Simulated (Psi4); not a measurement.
# HF/STO-3G run of C3H6O (acetone)

Aim: the energy change on altering one bond length of C3H6O (acetone) at HF/STO-3G, from 2 runs. 

The calculation is run with Psi4 1.11.

**Experimental background.**

NIST CCCBDB quotes, for the gas: dipole moment 2.88 D.

The session ends by setting its results against them.

## 1. The system as given

The species is C3H6O (10 atoms), typed as a singlet with charge 0. SMILES: `CC(C)=O`. Geometry: relaxed at PBE0-D4/def2-TZVP.

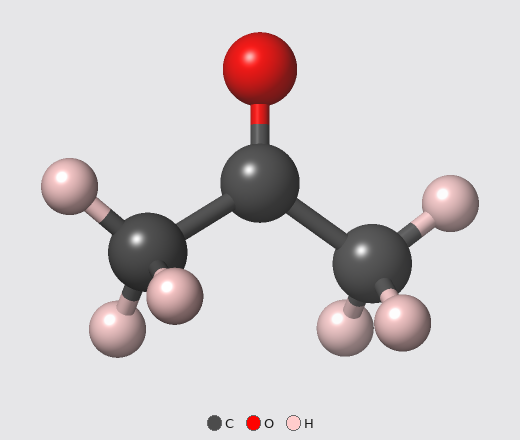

The structure, seen from a chosen angle (carbon dark grey, oxygen red, hydrogen pink).

## 2. Energy and forces at HF/STO-3G

The input, c3h6o.dat:

```
memory 1.6 GB

molecule m {
  0 1
  C
  C 1 1.506179
  C 2 1.506189 1 116.35719
  O 2 1.205609 1 121.81998 3 -179.99153
  H 1 1.093376 2 110.61036 4 126.77407
  H 1 1.09418 5 106.7608 2 -119.2902
  H 1 1.088323 5 110.0755 6 -118.78294
  H 3 1.09417 2 109.69708 4 -115.83878
  H 3 1.088269 8 109.524 2 -120.98692
  H 3 1.093422 9 110.06509 8 117.08016
  symmetry c1
}

set {
  basis         STO-3G
  puream        true
  e_convergence 1e-09
  d_convergence 1e-08
  scf_type      pk
}

result, w = gradient('scf', return_wfn=True)
oeprop(w, 'MAYER_INDICES', 'MULLIKEN_CHARGES', 'WIBERG_LOWDIN_INDICES', title='SCF')
```

Command:

```bash
$ psi4 c3h6o.dat c3h6o.out -n 1
```

c3h6o.out (excerpt; [...] marks lines left out):

```text
[...]
  Running in c1 symmetry.
[...]
  Nuclear repulsion =  119.918717726116711
[...]
  Multiplicity = 1
[...]
  Nalpha       = 16
  Nbeta        = 16
[...]
    Number of basis functions: 26
[...]
   @RHF iter   1:  -189.39361398807611   -2.96759e+00   1.68010e-02 DIIS/ADIIS
[...]
   @RHF iter  12:  -189.53317027064682   -4.26326e-13   6.13324e-10 DIIS
[...]
    Orbital Energies [Eh]
    ---------------------
    Doubly Occupied:
       1A    -20.271483     2A    -11.121301     3A    -11.048741
       4A    -11.048677     5A     -1.330325     6A     -0.988239
       7A     -0.918692     8A     -0.681981     9A     -0.595184
      10A     -0.582668    11A     -0.575888    12A     -0.520210
      13A     -0.495785    14A     -0.486582    15A     -0.398217
      16A     -0.323806
[...]
  @RHF Final Energy:  -189.53317027064682
   => Energetics <=
    Nuclear Repulsion Energy =            119.9187177261167108
    One-Electron Energy =                -496.1282159851047027
    Two-Electron Energy =                 186.6763279883411712
    Total Energy =                       -189.5331702706468207
[...]
 Multipole Moments:
 ------------------------------------------------------------------------------------
     Multipole            Electronic (a.u.)      Nuclear  (a.u.)        Total (a.u.)
 ------------------------------------------------------------------------------------
 L = 1.  Multiply by 2.5417464519 to convert [e a0] to [Debye]
 Dipole X            :          0.0001713           -0.0002012           -0.0000298
 Dipole Y            :          3.6734573           -4.3127197           -0.6392624
 Dipole Z            :          2.2796016           -2.6762952           -0.3966936
 Magnitude           :                                                    0.7523444
[...]
  -Total Gradient:
     Atom            X                  Y                   Z
    ------   -----------------  -----------------  -----------------
       1        0.002102898141     0.008789591819     0.031211897985
       2       -0.000008429998     0.001319808117     0.000802477458
       3       -0.002028724135     0.031895624309    -0.005901866459
       4       -0.000001720121    -0.030331766811    -0.018825237854
       5        0.002942935327    -0.005950954493    -0.001782735882
       6       -0.004506452451    -0.004807692073    -0.001023662344
       7       -0.000005286991     0.003961933156     0.000768886551
       8        0.004492362300    -0.003060209346    -0.003871570382
       9       -0.000002721030     0.002428758022     0.003161947495
      10       -0.002984861042    -0.004245092699    -0.004540136569
[...]
  Mulliken Charges: (a.u.)
   Center  Symbol    Alpha    Beta     Spin     Total
       1     C     3.10347  3.10347  0.00000 -0.20693
       2     C     2.89269  2.89269  0.00000  0.21462
       3     C     3.10347  3.10347  0.00000 -0.20693
       4     O     4.11507  4.11507  0.00000 -0.23015
       5     H     0.46558  0.46558  0.00000  0.06885
       6     H     0.46520  0.46520  0.00000  0.06959
       7     H     0.46187  0.46187  0.00000  0.07625
       8     H     0.46521  0.46521  0.00000  0.06959
       9     H     0.46187  0.46187  0.00000  0.07626
      10     H     0.46558  0.46558  0.00000  0.06885
[...]
```

Run time: 1.7 s. Hardware: 1 thread of Intel Xeon Platinum 8488C (Sapphire Rapids), shared host; peak memory 0.18 GiB.

## 3. The distorted shape: the energy at HF/STO-3G

The input, c3h6o.xyz:

```xyz
10
C3H6O
C     -1.141923     1.082783    -0.666966
C      0.498000     0.046700    -0.400600
C      0.525100    -0.866200     0.797100
O      1.435000     0.134800    -1.154100
H     -2.015723     0.425583    -0.672766
H     -1.276923     1.779883     0.165534
H     -1.086223     1.638483    -1.601066
H     -0.233900    -1.646100     0.683600
H      1.506700    -1.325600     0.895800
H      0.276100    -0.314000     1.707400
```

The input, c3h6o.py:

```python
import psi4

psi4.set_memory('1600 MB')
psi4.set_num_threads(1)
psi4.core.set_output_file('c3h6o.out', False)

with open('c3h6o.xyz') as f:
    atoms = ''.join(f.readlines()[2:])
mol = psi4.geometry('0 1\n' + atoms + 'symmetry c1')

psi4.set_options(dict(reference='rhf', puream=True, e_convergence=1e-09, d_convergence=1e-08, scf_type='pk'))

energy_value, wavefunction = psi4.energy("hf/STO-3G", molecule=mol, return_wfn=True)
psi4.oeprop(wavefunction, "WIBERG_LOWDIN_INDICES", "LOWDIN_CHARGES", "DIPOLE", title="HF")
print('E =', round(energy_value, 9))
for k, v in sorted(psi4.core.scalar_variables().items()):
    print(f'{k:45s} {v:18.10f}')
```

Command:

```bash
$ python c3h6o.py
```

c3h6o.out (excerpt; [...] marks lines left out):

```text
[...]
  Running in c1 symmetry.
[...]
  Nuclear repulsion =  112.315752050450556
[...]
  Multiplicity = 1
[...]
  Nalpha       = 16
  Nbeta        = 16
[...]
    Number of basis functions: 26
[...]
   @RHF iter   1:  -189.33985383723004   -3.23209e+00   1.63596e-02 ADIIS/DIIS
[...]
   @RHF iter  12:  -189.46634453547688   -4.26326e-13   5.89465e-09 DIIS
[...]
    Orbital Energies [Eh]
    ---------------------
    Doubly Occupied:
       1A    -20.290691     2A    -11.127502     3A    -11.062618
       4A    -11.032947     5A     -1.336314     6A     -0.964770
       7A     -0.883700     8A     -0.675495     9A     -0.580174
      10A     -0.565628    11A     -0.550017    12A     -0.513057
      13A     -0.510600    14A     -0.468406    15A     -0.416871
      16A     -0.287924
[...]
  @RHF Final Energy:  -189.46634453547688
   => Energetics <=
    Nuclear Repulsion Energy =            112.3157520504505555
    One-Electron Energy =                -481.0307661638169066
    Two-Electron Energy =                 179.2486695778894727
    Total Energy =                       -189.4663445354768783
[...]
 Multipole Moments:
 ------------------------------------------------------------------------------------
     Multipole            Electronic (a.u.)      Nuclear  (a.u.)        Total (a.u.)
 ------------------------------------------------------------------------------------
 L = 1.  Multiply by 2.5417464519 to convert [e a0] to [Debye]
 Dipole X            :          3.9929402           -4.4574203           -0.4644801
 Dipole Y            :         -0.1187653           -0.0461448           -0.1649101
 Dipole Z            :         -2.5594037            3.0893161            0.5299125
 Magnitude           :                                                    0.7237018
[...]
```

On the terminal:

```text
E = -189.466344535
CURRENT ENERGY                                   -189.4663445355
CURRENT REFERENCE ENERGY                         -189.4663445355
DD SOLVATION ENERGY                                 0.0000000000
HF KINETIC ENERGY                                 187.7422557929
HF POTENTIAL ENERGY                              -377.2086003284
HF TOTAL ENERGY                                  -189.4663445355
HF VIRIAL RATIO                                     2.0091832749
NUCLEAR REPULSION ENERGY                          112.3157520505
ONE-ELECTRON ENERGY                              -481.0307661638
PCM POLARIZATION ENERGY                             0.0000000000
PE ENERGY                                           0.0000000000
SCF ITERATION ENERGY                             -189.4663445355
SCF ITERATIONS                                     12.0000000000
SCF TOTAL ENERGY                                 -189.4663445355
TWO-ELECTRON ENERGY                               179.2486695779
```

It took 1.5 s on 1 thread of Intel Xeon Platinum 8488C (Sapphire Rapids), shared host; peak memory 0.18 GiB.

## 4. What came out

At HF/STO-3G:

| quantity | value |
| --- | --- |
| first shape: total energy | -189.53317 Eh |
| first shape: dipole moment | 1.91 D |
| first shape: HOMO energy | -8.81 eV |
| first shape: LUMO energy | 8.17 eV |
| first shape: HOMO–LUMO gap | 16.98 eV |
| first shape: largest force on an atom | 1.836 eV/Å |
| distorted shape: total energy | -189.46634 Eh |
| distorted shape: dipole moment | 1.84 D |
| distorted shape: HOMO energy | -7.83 eV |
| distorted shape: LUMO energy | 8.14 eV |
| distorted shape: HOMO–LUMO gap | 15.97 eV |
| energy change with the C1–C2 bond stretched from 1.506 to 1.958 Å | 1.818 eV |

With the C1–C2 bond stretched from 1.506 to 1.958 Å the energy rises by 1.82 eV (42 kcal/mol). The first shape isn't relaxed at this level, so the change isn't measured from a minimum. The largest force (first shape) is 1.84 eV/Å: the shape isn't a stationary point for this species at this level. Experiment gives 2.88 D for the dipole moment (NIST CCCBDB), so the computed value is 0.97 D (34 %) too low.
